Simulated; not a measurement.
**Mg: how the settings move a relaxation**

Aim: see which settings change the result for Mg, by how much, and at what cost.

Method: reference: DFT, LDA, PAW with the program's default frozen-core files, scalar-relativistic; relaxation of cell and atoms.

### Step 1. The system as given

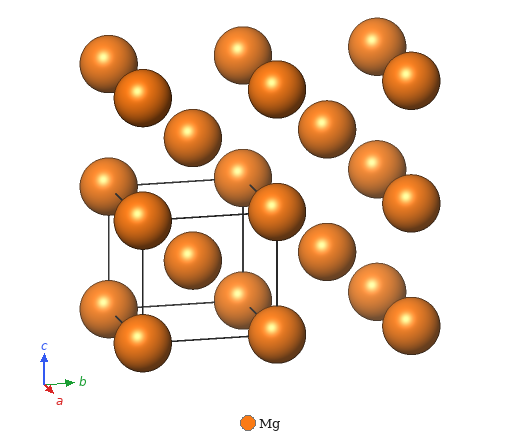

The starting structure, seen slightly off an axis (magnesium orange). 1×2×2 cells are drawn. Atoms on the faces are drawn again on the opposite ones. The cell drawn here is the conventional one.

Structure file:

```xyz
1
Lattice="-1.8360 1.8360 1.6794 1.8360 -1.8360 1.6794 1.8360 1.8360 -1.6794" Properties=species:S:1:pos:R:3 pbc="T T T"
Mg    0.0000    0.0000    0.0000
```

### Step 2. Reference

File input.yaml:

```yaml
crystal:
  lattice:
    - [-1.83599163, 1.83599163, 1.67940402]
    - [1.83599163, -1.83599163, 1.67940402]
    - [1.83599163, 1.83599163, -1.67940402]
  atoms:
    - { symbol: Mg, position: [0.0, 0.0, 0.0] }
kpoints:
  mp_grid: { grid: [16, 16, 16] }
scf:
  occupations: { method: fermi_dirac, width: 0.05 }
hamiltonian:
  xc: lda
  pseudopotentials: { kind: paw }
relax:
  f_tol: 0.002
  max_steps: 80
  cell: {}
output:
  forces: true
  stress: true
```

The run is started by

```
$ dft run input.yaml --threads 1 --pin off --max-ram 3072MiB --backend cpu --events-out ev --progress --plain --runs-dir out
```

The main lines of its log:

```text
[...]
Basis set: ecut = 420 eV, 433 PW (Γ)
[...]
k-points: 349 of 4096
[...]
SCF iter   1: F=—  HF=-1901.574127 eV  |F-HF|=—  |Δ(HF+E_count)|=         —  Δρ=6.24e-3  dr2=3.04e-3  ethr=1.77e-3  ⟨swp⟩=6.0  Hψ=22770  notcnv=0
preconditioner: auto → none  [metal: Δε(μ)=0.072 eV  Ē_g=10.041 eV  σ=0.050 eV  W_gap=0.34  n_scr=0 (ndim 8)  ℏωp=11.0 eV  f_vac=0.000  D(μ)=0.42/eV (n_scr^D=0)]
SCF iter   2: F=—  HF=-1901.570696 eV  |F-HF|=—  |Δ(HF+E_count)|=   3.43e-3  Δρ=1.85e-3  dr2=3.75e-4  ethr=3.04e-5  ⟨swp⟩=2.0  Hψ=8865  notcnv=0  defer=5
[...]
relax step   1: F+E_penalty+E_count = -1901.57049001 eV  Δ(F+E_penalty+E_count) = +0.000e0 eV  max|allowed force component| = 0.000e0 eV/Å  Δτ_max = 0.0000 Å  P = -1.573 GPa  Ω = 22.644 Å³  (6 SCF iters, dr2 threshold 1.00e-7 eV, accepted)
[...]
Basis set: ecut = 420 eV, 425 PW (Γ)
[...]
relax step   2: F+E_penalty+E_count = -1901.57529177 eV  Δ(F+E_penalty+E_count) = -4.802e-3 eV  max|allowed force component| = 0.000e0 eV/Å  Δτ_max = 0.0000 Å  P = -0.465 GPa  Ω = 21.919 Å³  energy of the carried Pulay correction = +1.573e-5 eV  (3 SCF iters, 
[...]
Basis set: ecut = 420 eV, 417 PW (Γ)
[...]
relax step   3: F+E_penalty+E_count = -1901.57586402 eV  Δ(F+E_penalty+E_count) = -5.723e-4 eV  max|allowed force component| = 0.000e0 eV/Å  Δτ_max = 0.0000 Å  P = +0.059 GPa  Ω = 21.608 Å³  energy of the carried Pulay correction = +2.258e-5 eV  (3 SCF iters, 
[...]
relax step   4: F+E_penalty+E_count = -1901.57591384 eV  Δ(F+E_penalty+E_count) = -4.981e-5 eV  max|allowed force component| = 0.000e0 eV/Å  Δτ_max = 0.0000 Å  P = +0.033 GPa  Ω = 21.619 Å³  energy of the carried Pulay correction = +2.230e-5 eV  (2 SCF iters, 
[...]
relax step   5: F+E_penalty+E_count = -1901.57593865 eV  Δ(F+E_penalty+E_count) = -2.481e-5 eV  max|allowed force component| = 0.000e0 eV/Å  Δτ_max = 0.0000 Å  P = +0.000 GPa  Ω = 21.633 Å³  energy of the carried Pulay correction = +2.194e-5 eV  (3 SCF iters, 
[...]
SCF iter   2: F=—  HF=-1901.575920 eV  |F-HF|=—  |Δ(HF+E_count)|=   4.69e-7  Δρ=3.77e-6  dr2=3.58e-10  ethr=1.60e-11  ⟨swp⟩=2.0  Hψ=4871  notcnv=0
SCF iter   3: F=-1901.575920 eV  HF=-1901.575920 eV  |F-HF|=6.37e-12  |Δ(HF+E_count)|=   1.16e-9  Δρ=3.33e-7  dr2=4.73e-12  ethr=1.00e-12  ⟨swp⟩=4.0  Hψ=14023  notcnv=0
[...]
relax step   6: F+E_penalty+E_count = -1901.57592020 eV  Δ(F+E_penalty+E_count) = +1.844e-5 eV  max|allowed force component| = 0.000e0 eV/Å  Δτ_max = 0.0000 Å  P = -0.000 GPa  Ω = 21.633 Å³  stress off target by 1.41e-2 GPa  SCF on the basis re-selected at thi
[...]
SCF converged after 3 iterations
Free energy (F): -1901.575920 eV
[...]
E sigma→0 (E₀):  -1901.574321 eV
[...]
Fermi energy:    6.022385 eV
[...]
  P = ⅓ Tr σ = -0.0003 GPa (-0.003 kbar)
--- Relaxed structure (5 steps of the walk, 5 accepted, 1 SCFs on fresh bases) ---
[...]
```

Wall time 15 s (1 thread of Arm Neoverse V2, shared host); peak memory 0.34 GiB.

### Step 3. Changing settings: occupations.method methfessel_paxton, occupations.width 0.2, mixing.algorithm anderson, mixing.beta 0.5

input.yaml, as its differences from that of step 2:

```diff
@@ -10,3 +10,4 @@
 scf:
-  occupations: { method: fermi_dirac, width: 0.05 }
+  occupations: { method: methfessel_paxton, width: 0.2 }
+  mixing: { algorithm: anderson, beta: 0.5 }
 hamiltonian:
```

The run is started by

```
$ dft run input.yaml --threads 1 --pin off --max-ram 3072MiB --backend cpu --events-out ev --progress --plain --runs-dir out
```

The program printed (excerpt; [...] marks lines left out):

```text
[...]
Pseudopotentials: kind: paw
Pseudopotential: Mg, paw, valence charge 10, recommended cutoff 420 eV (normal), Mg.paw
Functional definition: SPW92
[...]
Crystal: 1 atoms, lattice volume = 22.644 Å³
Basis set: ecut = 420 eV, 433 PW (Γ)
Bands: 9, of which v1, the nominal top of the filled ones, is band 5 counted from 1 (4 counted from 0)
Symmetry: 16 space group operations
Space group: I4/mmm (ITA 139), of the structure as read, at distance tolerance 2.8e-5 Å
k-points: 349 of 4096
[...]
SCF iter   1: F=—  HF=-1901.572287 eV  |F-HF|=—  |Δ(HF+E_count)|=         —  Δρ=6.24e-3  dr2=3.04e-3  ethr=1.77e-3  ⟨swp⟩=5.1  Hψ=21175  notcnv=0
[...]
relax step   1: F+E_penalty+E_count = -1901.56865379 eV  Δ(F+E_penalty+E_count) = +0.000e0 eV  max|allowed force component| = 0.000e0 eV/Å  Δτ_max = 0.0000 Å  P = -1.574 GPa  Ω = 22.644 Å³  (5 SCF iters, dr2 threshold 1.00e-7 eV, accepted)
[...]
relax step   5: F+E_penalty+E_count = -1901.57409819 eV  Δ(F+E_penalty+E_count) = -5.031e-5 eV  max|allowed force component| = 0.000e0 eV/Å  Δτ_max = 0.0000 Å  P = -0.001 GPa  Ω = 21.630 Å³  energy of the carried Pulay correction = +2.202e-5 eV  (3 SCF iters, dr2 threshold 5.58e-8 eV, accepted)
[...]
relax step   6: F+E_penalty+E_count = -1901.57407978 eV  Δ(F+E_penalty+E_count) = +1.842e-5 eV  max|allowed force component| = 0.000e0 eV/Å  Δτ_max = 0.0000 Å  P = -0.001 GPa  Ω = 21.630 Å³  stress off target by 1.97e-2 GPa  SCF on the basis re-selected at this cell (its energy is not [...]
SCF converged after 4 iterations
Stability not checked: this state was not tested for a lower state beside it, because cold or Methfessel-Paxton smearing, or corrected tetrahedra, fill the levels in a way that the test cannot read (fill_not_monotonic; see scf.lower_state_search)
Free energy (F): -1901.574080 eV
[...]
E sigma→0 (E₀):  -1901.574165 eV
Entropy (-TS):   0.000341 eV (0.341 meV/atom)
Fermi energy:    6.023292 eV
[...]
--- Forces (eV/Å), atoms counted from 1 ---
  atom   1  Mg     0.00000000     0.00000000     0.00000000
[...]
--- Stress (GPa, compression-positive) ---
       -0.011745      -0.000000      -0.000000
       -0.000000      -0.011745      -0.000000
        0.000000       0.000000       0.019694
  P = ⅓ Tr σ = -0.0013 GPa (-0.013 kbar)
--- Relaxed structure (5 steps of the walk, 5 accepted, 1 SCFs on fresh bases) ---
  F+E_penalty+E_count = -1901.57407978 eV   max|allowed force component| = 0.000e0 eV/Å   (the final SCF, on the basis selected at the relaxed cell)
  cell:  # Å, volume = 21.6296 Å³
    - [-1.7974748115976413, 1.7974748115976413, 1.6736409025976509]
    - [1.7974748115976413, -1.7974748115976413, 1.6736409025976509]
    - [1.7974748115976413, 1.7974748115976413, -1.6736409025976509]
  atoms:
    - { symbol: Mg, position: [0.0, 0.0, 0.0] }
```

Run time: 14 s. Hardware: 1 thread of Arm Neoverse V2, shared host; peak memory 0.34 GiB.

Changing the smearing and mixing hardly moves the energy: +0.2 meV/atom.

### Step 4. Side by side

```csv
run,ending,energy change,pressure (GPa),gap (eV),force (eV/Å),cycles,time
reference,converged,0,0.0,0.00,0.00,20,15 s
"1: occupations.method methfessel_paxton, occupations.width 0.2, mixing.algorithm anderson, mixing.beta 0.5",converged,+0.2 meV/atom (σ→0),0.0,0.00,0.00,20,14 s
```

What this shows: Changing the smearing and mixing leaves the energy as it was (+0.2 meV/atom).
